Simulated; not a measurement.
Field-gradient calculation, with input and output: MgMn$_{2}$Fe$_{2}$P$_{4}$O$_{16}$ (part 1 of 4)

System: MgMn$_{2}$Fe$_{2}$P$_{4}$O$_{16}$ (25 atoms in the cell).
Method: DFT, PBE, plane-wave PAW, default files, scalar-relativistic, spin-polarised.

The structure derives from a Materials Project entry. Figures and captions count atoms from 1; the log counts them from 0 in places.

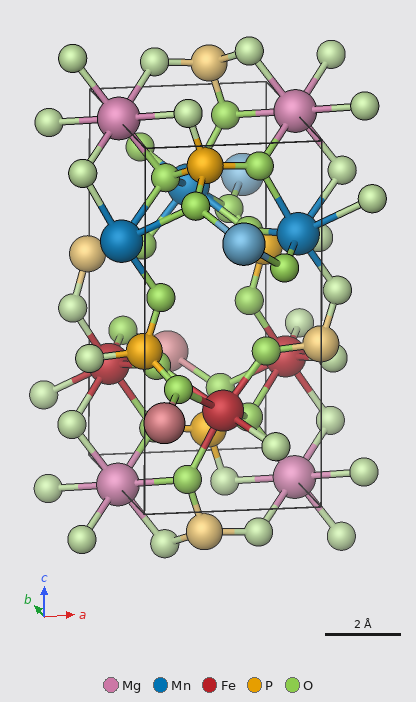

Fig. 1: The input geometry (ball-and-stick view of the cell of the calculation, seen slightly off an axis; neighbours outside the cell are drawn fainter).

Input file
```yaml
crystal:
  lattice:
    - [4.8910384906, 0.0, 0.0]
    - [-0.0233714985, 6.048733831, 0.0]
    - [-0.2659293373, -0.0884491155, 10.2350110861]
  atoms:
    - { symbol: Mg, position: [0.005403, 0.493949, 0.00155] }
    - { symbol: Mn, position: [0.485106, 0.762443, 0.766826], spin: 5.0 }
    - { symbol: Mn, position: [0.947909, 0.255507, 0.706038], spin: 5.0 }
    - { symbol: Fe, position: [0.034055, 0.752554, 0.288498], spin: 5.0 }
    - { symbol: Fe, position: [0.520742, 0.242176, 0.233698], spin: 5.0 }
    - { symbol: P, position: [0.419181, 0.251681, 0.903414] }
    - { symbol: P, position: [0.911797, 0.751738, 0.591965] }
    - { symbol: P, position: [0.07663, 0.252859, 0.40303] }
    - { symbol: P, position: [0.594111, 0.741916, 0.100928] }
    - { symbol: O, position: [0.687352, 0.737172, 0.957659] }
    - { symbol: O, position: [0.733238, 0.275777, 0.892216] }
    - { symbol: O, position: [0.301795, 0.048597, 0.827962] }
    - { symbol: O, position: [0.259132, 0.455283, 0.840815] }
    - { symbol: O, position: [0.76312, 0.559768, 0.669344] }
    - { symbol: O, position: [0.775803, 0.952624, 0.665341] }
    - { symbol: O, position: [0.217995, 0.744451, 0.610875] }
    - { symbol: O, position: [0.17043, 0.254197, 0.547459] }
    - { symbol: O, position: [0.826822, 0.746979, 0.446312] }
    - { symbol: O, position: [0.7677, 0.25277, 0.389739] }
    - { symbol: O, position: [0.205808, 0.046262, 0.329318] }
    - { symbol: O, position: [0.210044, 0.454732, 0.329011] }
    - { symbol: O, position: [0.758066, 0.539123, 0.163176] }
    - { symbol: O, position: [0.723317, 0.936093, 0.180495] }
    - { symbol: O, position: [0.279771, 0.723067, 0.113534] }
    - { symbol: O, position: [0.323928, 0.25787, 0.04705] }
magnetization:
  spin_polarized: true
kpoints:
  mp_grid: { grid: [4, 4, 2] }
scf:
  occupations: { method: fermi_dirac, width: 0.02 }
hamiltonian:
  xc: pbe
  pseudopotentials: { kind: paw }
output:
  forces: true
  stress: true
  populations: true
  efg:
    quadrupole_moments_barn: { Mg: 0.1994, Mn: 0.33, Fe: 0.16, O: -0.02558 }
    contact_densities: true
```

Machine: 2 threads of Arm Neoverse N1, 54 GiB of memory available, shared host.

Launch command:
```bash
dft run input.yaml --threads 2 --pin off --max-ram 5120MiB --backend cpu --events-out ev --progress --plain --runs-dir out
```

What the program printed
```
Warning: where an SCF of this run starts from atoms to list the orders of its open shells, Fe (sites 3, 4, from 0) starts with 4.00 μB on its 3d shell, in the place of the 5.00 μB that the deck gives it: its open shells can hold no more by Hund's first rule. To start from spheres of the given moment, type scf.initial_density.shell_occupations: []
Engine: dft, aarch64-unknown-linux-gnu
Pseudopotentials: kind: paw
Pseudopotential: Mg, paw, valence charge 10, recommended cutoff 420 eV (normal), Mg.paw
Pseudopotential: Mn, paw, valence charge 15, recommended cutoff 420 eV (normal), Mn.paw
Pseudopotential: Fe, paw, valence charge 16, recommended cutoff 420 eV (normal), Fe.paw
Pseudopotential: P, paw, valence charge 5, recommended cutoff 420 eV (normal), P.paw
Pseudopotential: O, paw, valence charge 6, recommended cutoff 420 eV (normal), O.paw
Functional definition: PBE
  parameter kappa = 0.804
  parameter beta = 0.06672455060314922
  exchange = pbe_x(kappa = kappa, mu = beta*pi^2/3)
  correlation = pbe_c(beta = beta)
Crystal: 25 atoms, lattice volume = 302.799 Å³
Basis set: ecut = 420 eV, 5899 PW (Γ), exchange–correlation on 72×90×144 points (8 copies of the dense FFT grid, shifted against one another)
Bands: 129, of which v1, the nominal top of the filled ones, is band 94 counted from 1 (93 counted from 0)
Symmetry: 1 space group operations
Space group: P1 (ITA 1), of the structure as read, at distance tolerance 6.7e-5 Å
Magnetic group: BNS 1.1 (UNI 1), of the structure as read, at distance tolerance 6.7e-5 Å
k-points: 20 of 32 (time reversal used)
Non-local potential: Mg, projectors of the file, l = 0: 3, l = 1: 2, l = 2: 1
Non-local potential: Mn, projectors of the file, l = 0: 3, l = 1: 2, l = 2: 3, l = 3: 1
Non-local potential: Fe, projectors of the file, l = 0: 3, l = 1: 2, l = 2: 3, l = 3: 1
Non-local potential: P, projectors of the file, l = 0: 2, l = 1: 2, l = 2: 2
Non-local potential: O, projectors of the file, l = 0: 2, l = 1: 2, l = 2: 1
PAW form: soft (Blöchl's): semilocal exchange-correlation on the pseudo side does not see the compensation charge
PAW one-centre angular grid: Mg, 110 points (default); XC on 64 Gauss nodes
PAW one-centre angular grid: Mn, 590 points (default); XC on 64 Gauss nodes
PAW one-centre angular grid: Fe, 590 points (default); XC on 64 Gauss nodes
PAW one-centre angular grid: P, 110 points (default); XC on 64 Gauss nodes
PAW one-centre angular grid: O, 110 points (default); XC on 64 Gauss nodes
Initial density: superposition of atomic densities (chi_scale 0.1, normalization cell, long waves kept (reshape's long-wave potential 0.70 eV rms))
Starting moments: Σ|m| = 20 μB on 4 of 25 sites
Initial wavefunctions: pseudopotential atomic-orbital guess
Functional: x = pbe(κ = 0.804, μ = 0.2195149727645171), c = pbe(β = 0.06672455060314922)
```

Cost: the run behind this (25 atoms in its input) needed 14 min of wall time on 2 threads of Arm Neoverse N1. The machine was shared, and the program was a development build.
